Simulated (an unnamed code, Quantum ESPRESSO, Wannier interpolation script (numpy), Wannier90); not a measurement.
**Spin Hall response of Cr**

Wanted: a Wannier model of Cr with spin–orbit coupling and its spin Hall conductivity.

Main program and level: unnamed code; PBE, plane waves, spinors with spin–orbit coupling; Wannier interpolation.

## Step 1: Set-up

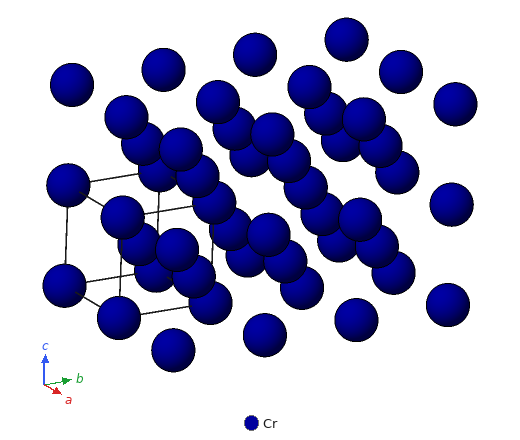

The starting structure, seen slightly off an axis (chromium blue). 2×3×2 cells are drawn. This picture shows the conventional cell, with its axes. Some periodic images of atoms are drawn too.

Structure file:

```cif
data_structure
_symmetry_space_group_name_H-M 'P 1'
_symmetry_Int_Tables_number 1
_cell_length_a 2.4975
_cell_length_b 2.4975
_cell_length_c 2.4975
_cell_angle_alpha 109.471
_cell_angle_beta 109.471
_cell_angle_gamma 109.471
_cell_volume 11.99
loop_
_atom_site_label
_atom_site_type_symbol
_atom_site_fract_x
_atom_site_fract_y
_atom_site_fract_z
_atom_site_occupancy
Cr1 Cr 0.00000 0.00000 0.00000 1
```

The cell is taken from the Crystallography Open Database. 

## Step 2: Self-consistent run

Anomalous and spin Hall currents need spin–orbit coupling here, so the states are spinors from the start. The run fixes the density and the energy scale for the windows of the Wannier step. With the coupling on, the direction of the moments lowers the symmetry and decides which components may be finite. A path through the zone is solved too, as a test for the model.

Starting order: parallel moments, majority spin along (0.00, 0.00, 1.00).

Contents of input.yaml:

```yaml
crystal:
  lattice:
    - [-1.44195, 1.44195, 1.44195]
    - [1.44195, -1.44195, 1.44195]
    - [1.44195, 1.44195, -1.44195]
  atoms:
    - { symbol: Cr, position: [0.0, 0.0, 0.0], spin: 2.5, spin_axis: [0.0, 0.0, 1.0] }
kpoints:
  mp_grid: { grid: [10, 10, 10] }
  band_path:
    path:
      - [0.0, 0.0, 0.0]
      - [0.5, -0.5, 0.5]
      - [0.0, 0.0, 0.5]
      - [0.0, 0.0, 0.0]
      - [0.25, 0.25, 0.25]
      - [0.5, -0.5, 0.5]
    npoints: 15
scf:
  occupations: { method: fermi_dirac, width: 0.05 }
  n_extra_bands: 14
  max_iter: 120
hamiltonian:
  xc: pbe
  pseudopotentials: { kind: nc_fr }
magnetization:
  noncollinear: true
  spin_orbit: true
basis:
  ecutwfc: 1020.0
output:
  write_bands: true
  eigenvalues: true
checkpoint:
  write: ck
```

Run with:

```console
> dft run input.yaml --threads 2 --pin off --max-ram 6144MiB --backend cpu --events-out ev --progress --plain --runs-dir out
```

Numbers of over 12 decimals in the logs are rounded to 6 here.

The program printed:

```text
Warning: basis.ecutwfc = 1020 eV is below the records' recommended 1278.935154 eV, and the density's cutoff is lower with it unless basis.ecutrho_ratio is high enough to keep the records' density cutoff: compare with a run at a higher cutoff
scf.n_extra_bands = 14 over 14 filled bands (N_el = 14.0): the run solves 28 bands
Engine: dft, aarch64-unknown-linux-gnu
Pseudopotentials: kind: nc_fr
Pseudopotential: Cr, nc_fr, valence charge 14, recommended cutoff 1278.935154 eV (normal), Cr.nc_fr.paw (PseudoDojo's, or run here from an input of PseudoDojo's: the run reads no file of this project's for it)
Functional definition: PBE
  parameter kappa = 0.804
  parameter beta = 0.066725
  exchange = pbe_x(kappa = kappa, mu = beta*pi^2/3)
  correlation = pbe_c(beta = beta)
Crystal: 1 atoms, lattice volume = 11.993 Å³
Basis set: ecut = 1020 eV, 935 PW (Γ)
Bands: 28, of which v1, the nominal top of the filled ones, is band 14 counted from 1 (13 counted from 0)
Symmetry: 8 space group operations + 8 with time reversal
Magnetic group: BNS 139.537 (UNI 1197), of the structure as read, at distance tolerance 2.3e-5 Å
k-points: 102 of 1000 (time reversal used)
Projection manifold: j_resolved (fully-relativistic pseudo-atomic orbitals)
Non-local potential: Cr, projectors of the file, l = 0: 2, l = 1: 4, l = 2: 4
Initial density: superposition of atomic densities (chi_scale 0.1, normalization cell)
Starting moments: Σ|m| = 2.5 μB on 1 of 1 site
Initial wavefunctions: pseudopotential atomic-orbital guess
Functional: x = pbe(κ = 0.804, μ = 0.219515), c = pbe(β = 0.066725)
SCF iter   1: F=—  HF=-2422.098338 eV  |F-HF|=—  |Δ(HF+E_count)|=         —  Δρ=3.56e-1  dr2=5.21e0  dr2_m=3.48e0  ethr=3.10e-3  |M|=7.05e-1 ∫|m|=7.25e-1 μB  |m|>n=0.0e0 m-floor=0.0e0 τ_xc=0.0e0 mc-row=0.0e0  β_m=0.30  ⟨swp⟩=6.3  Hψ=15186  notcnv=0  defer=255
preconditioner: auto → none  [metal: Δε(μ)=0.002 eV  Ē_g=13.738 eV  σ=0.050 eV  W_gap=0.01  n_scr=0 (ndim 8)  ℏωp=26.3 eV  f_vac=0.000  D(μ)=1.31/eV (n_scr^D=18)]
SCF iter   2: F=—  HF=-2421.019874 eV  |F-HF|=—  |Δ(HF+E_count)|=    1.08e0  Δρ=2.46e-1  dr2=2.99e-1  dr2_m=1.67e0  ethr=3.10e-3  |M|=6.97e-1 ∫|m|=7.07e-1 μB  |m|>n=0.0e0 m-floor=0.0e0 τ_xc=9.9e-4 mc-row=0.0e0  β_m=0.30  ⟨swp⟩=3.0  Hψ=6697  notcnv=0  defer=612
SCF iter   3: F=—  HF=-2421.149576 eV  |F-HF|=—  |Δ(HF+E_count)|=   1.30e-1  Δρ=1.97e-1  dr2=4.58e-2  dr2_m=1.07e0  ethr=2.13e-3  |M|=5.54e-1 ∫|m|=5.66e-1 μB  |m|>n=0.0e0 m-floor=0.0e0 τ_xc=1.9e-3 mc-row=0.0e0  β_m=0.30  ⟨swp⟩=2.2  Hψ=3916  notcnv=0  defer=600
SCF iter   4: F=—  HF=-2421.274144 eV  |F-HF|=—  |Δ(HF+E_count)|=   1.25e-1  Δρ=1.63e-1  dr2=5.72e-4  dr2_m=7.31e-1  ethr=3.27e-4  |M|=4.17e-1 ∫|m|=4.32e-1 μB  |m|>n=0.0e0 m-floor=0.0e0 τ_xc=2.1e-3 mc-row=0.0e0  β_m=0.30  ⟨swp⟩=2.2  Hψ=5261  notcnv=0  defer=574
SCF iter   5: F=—  HF=-2421.364808 eV  |F-HF|=—  |Δ(HF+E_count)|=   9.07e-2  Δρ=1.34e-1  dr2=6.17e-4  dr2_m=4.96e-1  ethr=4.09e-6  |M|=3.13e-1 ∫|m|=3.29e-1 μB  |m|>n=0.0e0 m-floor=0.0e0 τ_xc=2.0e-3 mc-row=0.0e0  β_m=0.30  ⟨swp⟩=2.2  Hψ=4529  notcnv=0  defer=552
SCF iter   6: F=—  HF=-2421.427585 eV  |F-HF|=—  |Δ(HF+E_count)|=   6.28e-2  Δρ=1.06e-1  dr2=4.14e-3  dr2_m=3.10e-1  ethr=4.09e-6  |M|=2.54e-1 ∫|m|=2.67e-1 μB  |m|>n=0.0e0 m-floor=0.0e0 τ_xc=1.6e-3 mc-row=0.0e0  β_m=0.30  ⟨swp⟩=2.6  Hψ=5013  notcnv=0  defer=552
SCF iter   7: F=—  HF=-2421.465850 eV  |F-HF|=—  |Δ(HF+E_count)|=   3.83e-2  Δρ=8.51e-2  dr2=1.01e-3  dr2_m=1.99e-1  ethr=4.09e-6  |M|=1.97e-1 ∫|m|=2.16e-1 μB  |m|>n=0.0e0 m-floor=0.0e0 τ_xc=1.3e-3 mc-row=0.0e0  β_m=0.30  ⟨swp⟩=2.3  Hψ=5204  notcnv=0  defer=554
Mixer restart at iter 7: flushing history
spin-set hold released at iteration 7 (site moments contracting): the magnetisation degrees of freedom join the quasi-Newton model from the next iteration; the mixer history was flushed
SCF iter   8: F=—  HF=-2421.490058 eV  |F-HF|=—  |Δ(HF+E_count)|=   2.42e-2  Δρ=6.58e-2  dr2=3.88e-4  dr2_m=1.19e-1  ethr=4.09e-6  |M|=1.67e-1 ∫|m|=1.88e-1 μB  |m|>n=0.0e0 m-floor=0.0e0 τ_xc=1.0e-3 mc-row=0.0e0  β_m=0.64  ⟨swp⟩=2.2  Hψ=3838  notcnv=0  defer=540
SCF iter   9: F=—  HF=-2421.528848 eV  |F-HF|=—  |Δ(HF+E_count)|=   3.88e-2  Δρ=9.31e-3  dr2=2.12e-5  dr2_m=2.38e-3  ethr=2.77e-6  |M|=3.94e-2 ∫|m|=5.24e-2 μB  |m|>n=0.0e0 m-floor=0.0e0 τ_xc=8.2e-5 mc-row=0.0e0  β_m=0.77  ⟨swp⟩=2.8  Hψ=5116  notcnv=0  defer=546
SCF iter  10: F=—  HF=-2421.530169 eV  |F-HF|=—  |Δ(HF+E_count)|=   1.32e-3  Δρ=3.06e-3  dr2=2.21e-6  dr2_m=2.58e-4  ethr=1.52e-7  |M|=1.30e-2 ∫|m|=1.92e-2 μB  |m|>n=0.0e0 m-floor=0.0e0 τ_xc=1.2e-5 mc-row=0.0e0  β_m=0.88  ⟨swp⟩=2.3  Hψ=5101  notcnv=0  defer=544
SCF iter  11: F=—  HF=-2421.530412 eV  |F-HF|=—  |Δ(HF+E_count)|=   2.44e-4  Δρ=5.33e-4  dr2=9.26e-7  dr2_m=7.81e-6  ethr=1.58e-8  |M|=1.63e-3 ∫|m|=1.98e-3 μB  |m|>n=0.0e0 m-floor=0.0e0 τ_xc=1.1e-7 mc-row=0.0e0  β_m=0.94  ⟨swp⟩=3.1  Hψ=5238  notcnv=0  defer=544
SCF iter  12: F=—  HF=-2421.530417 eV  |F-HF|=—  |Δ(HF+E_count)|=   4.68e-6  Δρ=2.17e-4  dr2=4.00e-6  dr2_m=1.98e-7  ethr=6.61e-9  |M|=1.43e-4 ∫|m|=2.95e-4 μB  |m|>n=0.0e0 m-floor=0.0e0 τ_xc=5.5e-9 mc-row=0.0e0  β_m=0.72  ⟨swp⟩=2.5  Hψ=3914  notcnv=0  defer=544
SCF iter  13: F=—  HF=-2421.530416 eV  |F-HF|=—  |Δ(HF+E_count)|=   1.06e-6  Δρ=6.84e-5  dr2=9.04e-8  dr2_m=1.28e-7  ethr=7.14e-10  |M|=2.41e-4 ∫|m|=2.92e-4 μB  |m|>n=0.0e0 m-floor=0.0e0 τ_xc=1.9e-9 mc-row=0.0e0  β_m=0.80  ⟨swp⟩=8.8  Hψ=15227  notcnv=0
SCF iter  14: F=—  HF=-2421.530416 eV  |F-HF|=—  |Δ(HF+E_count)|=   5.65e-8  Δρ=1.48e-5  dr2=4.64e-9  dr2_m=6.07e-9  ethr=6.46e-10  |M|=4.68e-5 ∫|m|=6.61e-5 μB  |m|>n=0.0e0 m-floor=0.0e0 τ_xc=4.8e-10 mc-row=0.0e0  β_m=0.90  ⟨swp⟩=2.4  Hψ=5623  notcnv=0
SCF iter  15: F=—  HF=-2421.530416 eV  |F-HF|=—  |Δ(HF+E_count)|=   4.97e-9  Δρ=3.49e-6  dr2=3.87e-10  dr2_m=1.41e-10  ethr=3.32e-11  |M|=4.24e-6 ∫|m|=1.04e-5 μB  |m|>n=0.0e0 m-floor=0.0e0 τ_xc=3.5e-11 mc-row=0.0e0  β_m=0.81  ⟨swp⟩=3.0  Hψ=5973  notcnv=0
SCF iter  16: F=-2421.530416 eV  HF=-2421.530416 eV  |F-HF|=8.19e-12  |Δ(HF+E_count)|=  6.09e-11  Δρ=5.09e-7  dr2=6.91e-12  dr2_m=1.35e-11  ethr=2.76e-12  |M|=4.26e-7 ∫|m|=3.71e-6 μB  |m|>n=0.0e0 m-floor=0.0e0 τ_xc=1.5e-12 mc-row=0.0e0  ⟨swp⟩=2.5  Hψ=4905  notcnv=0
WARN: the starting moments were not kept: the SCF closed with an absolute magnetisation of 3.7e-6 μB, where they sum to 2.5 μB in size (1 site). That is at most 0.1 of that sum. Measured as dr2_m measures the in/out step, that magnetisation stands 9.9e-12 eV from none, at or under the dr2_threshold of 1.0e-7 eV: it is no larger than a step whose dr2_m would equal this threshold. The system may hold no moment; this SC [...]
SCF 1 converged in 16 iterations: F = -2421.530416 eV  dr2 = 6.91e-12
NSCF: frozen V_eff on 76 k-points
SCF converged after 16 iterations
Magnetization: |M| = 0.0000 μB,  M = (+0.0000, +0.0000, -0.0000) μB
Absolute magnetization: 0.0000 μB (∫|m|)
  site 0: m = (-0.0000, +0.0000, -0.0000) μB, |m| = 0.0000 μB  (R = 1.03 Å)
Free energy (F): -2421.530416 eV
Harris-Foulkes:  -2421.530416 eV  (|F-HF|=8.19e-12)
Internal energy: -2421.523162 eV  (E = F + TS)
E sigma→0 (E₀):  -2421.526789 eV
Entropy (-TS):   -0.007254 eV (-7.254 meV/atom)
Fermi energy:    18.866437 eV
--- Per-component energies (eV) ---
  E_band       = -153.495471
  E_kinetic    = 1041.494050
  E_local      = -1647.081672  (includes V_loc(G=0)·N_el)
  E_nonlocal   = -170.404988
  E_hartree    = 493.321213
  E_xc         = -358.082736
  E_vxc        = -364.145374  (∫ρ·V_xc dr)
  E_ewald      = -1780.769030
  E_smearing   = -0.007254  (= −TS)
  E_closure    = -0.000000  (closes the sum)
  Σ components = -2421.530416   (vs F -2421.530416, Δ=0.00e0)
--- Band table (eV; the first three rows and the last of 102) ---
  k-point 0: bands = [... 10 lower, 17.9347, 17.9347, 17.9347, 17.9347, 17.9875, 17.9875, 19.9264, 19.9264, ... 10 higher]
  k-point 1: bands = [... 10 lower, 17.7961, 17.7961, 17.9204, 17.9204, 18.2411, 18.2411, 19.7676, 19.7676, ... 10 higher]
  k-point 2: bands = [... 10 lower, 17.4020, 17.4020, 17.7307, 17.7307, 19.0298, 19.0298, 19.5917, 19.5917, ... 10 higher]
  k-point 101: bands = [... 10 lower, 14.6912, 14.6912, 21.1738, 21.1738, 21.1738, 21.1738, 21.2416, 21.2416, ... 10 higher]
```

It took 22 s on 2 threads of Arm Neoverse V2, shared host; peak memory 0.4 GiB.

Reading the cycles: dr2 is the Hartree energy of the density residual (eV), the measure of convergence; HF is the Harris–Foulkes estimate of the energy, which meets the free energy F at convergence.

This step gave:

```yaml
fermi_energy: 18.87 eV
magnetization: 0 μB
```

The spin moment about the atom, smooth weight 0.5 Å wide vanishes on all atoms.

The moments are lost.

The cutoff lies under the one recommended for these potentials, to save time; total energies need not be converged at it.

## Step 3: Overlaps and projections

Hall sums need up to millions of k-points, far too many to solve directly. Wannier functions carry the Hamiltonian from a coarse mesh to any point. States in the frozen window are kept exactly on the mesh, and the wide outer window gives the s and p orbitals states to project on.

Trial orbitals: Cr 4s, Cr 4p and Cr 3d (18 spinor functions). The windows are counted from the Fermi energy of the run before: outer to 47.5 eV above it, frozen to 3.0 eV.

input.yaml, the sections that differ from step 2:

```yaml
kpoints:
  mp_grid: { grid: [10, 10, 10] }
checkpoint:
  read: ck
  post_process_only: true
output:
  wannier:
    kmesh: [7, 7, 7]
    projections:
      - { species: Cr, l: s, shell: 4 }
      - { species: Cr, l: p, shell: 4 }
      - { species: Cr, l: d, shell: 3 }
    seedname: w
    disentanglement: { window: [10.87, 66.35], frozen_window: [10.87, 21.87] }
# crystal, scf, hamiltonian, magnetization, basis: as in step 2
```

The program printed:

```text
[...]
Cr: the file doesn't list 4p, so it is added from the neutral free atom
[...]
Crystal: 1 atoms, lattice volume = 11.993 Å³
Basis set: ecut = 1020 eV, 935 PW (Γ)
Bands: 28, of which v1, the nominal top of the filled ones, is band 14 counted from 1 (13 counted from 0)
Symmetry: 8 space group operations + 8 with time reversal
[...]
k-points: 102 of 1000 (time reversal used)
Projection manifold: j_resolved (fully-relativistic pseudo-atomic orbitals)
[...]
Stability of the state it starts from, as read at its close in the noncollinear treatment: not read negative (Ritz values of 1 − χ₀K, real part plus size of imaginary part, from 0.49 to 0.59, by its mixing steps under the symmetry group of the SCF that read it)
Starting moments: Σ|m| = 2.5 μB on 1 of 1 site; this step starts from the density that it was given
[...]
NSCF: frozen V_eff on 102 k-points
SCF 1: post-processed at a frozen density
[...]
WARN: eigensolver did not converge in 4 slots of this pass, the one above among them; of largest residual over every band (k=22): 2 band(s) unlocked (lowest unlocked band 26, counted from 0; max residual 4.88e-3 eV among the unlocked bands, 4.88e-3 eV over every band); of lowest unlocked band (k=1): band 26
the Wannier pass solved 43 of the 343 points of its mesh, and has the states at the others by symmetry: states obtained by the crystal's operations at points that were solved too leave a residual of 7.44e-13 eV (read by the count's bands and the next), within 8.33e-6 eV
[...]
post-processed at a frozen density (a non-self-consistent diagonalisation pass)
Frozen density: held to its close (this run's Kohn–Sham map moves it by 1.003 times the closing residual that it is held to, a close tighter than 2.5e-8 e/Å³ being held as that figure; up to 4 times is held)
Magnetization: |M| = 0.0000 μB,  M = (-0.0000, +0.0000, -0.0000) μB
Absolute magnetization: 0.0000 μB (∫|m|)
  site 0: m = (+0.0000, +0.0000, -0.0000) μB, |m| = 0.0000 μB  (R = 1.03 Å)
Free energy (F): -2421.530416 eV
[...]
Internal energy: -2421.523162 eV  (E = F + TS)
E sigma→0 (E₀):  -2421.526789 eV
Entropy (-TS):   -0.007254 eV (-7.254 meV/atom)
Fermi energy:    18.866437 eV
[...]
--- Band table (eV; the first three rows and the last of 102) ---
  k-point 0: bands = [... 10 lower, 17.9347, 17.9347, 17.9347, 17.9347, 17.9875, 17.9875, 19.9264, 19.9264, ... 10 higher]
  k-point 1: bands = [... 10 lower, 17.7961, 17.7961, 17.9204, 17.9204, 18.2411, 18.2411, 19.7676, 19.7676, ... 10 higher]
  k-point 2: bands = [... 10 lower, 17.4020, 17.4020, 17.7307, 17.7307, 19.0298, 19.0298, 19.5917, 19.5917, ... 10 higher]
  k-point 101: bands = [... 10 lower, 14.6912, 14.6912, 21.1738, 21.1738, 21.1738, 21.1738, 21.2416, 21.2416, ... 10 higher]
```

Wall time 39 s (2 threads); peak memory 1.2 GiB.

The run warns that some states missed the solver's threshold; the test on the path below shows whether that reached the model.

The run wrote the overlaps, projections and energies for the next step.

(Continued in part 2 of 2.)

[Logs and program files are shortened in this print: banners, set-up blocks, solver, clock and traceback lines can be left out without a mark of their own.]

[Logs are printed without paths, hosts, clocks, repeated set-up lines and the standing remarks that a program may print on its own settings, such as how far it seeks lower states.]

[Hosts, paths, dates, database ids (printed as entryN), source tags and the programs' standing remarks are cut or masked in the printed files.]

[Where a cell is said to come from a database of computed structures, the database is the Materials Project.]

[Lattice constants of own cells that a recipe calls measured were typed without a cited source.]

[This study's Quantum ESPRESSO runs used version 7.5.]
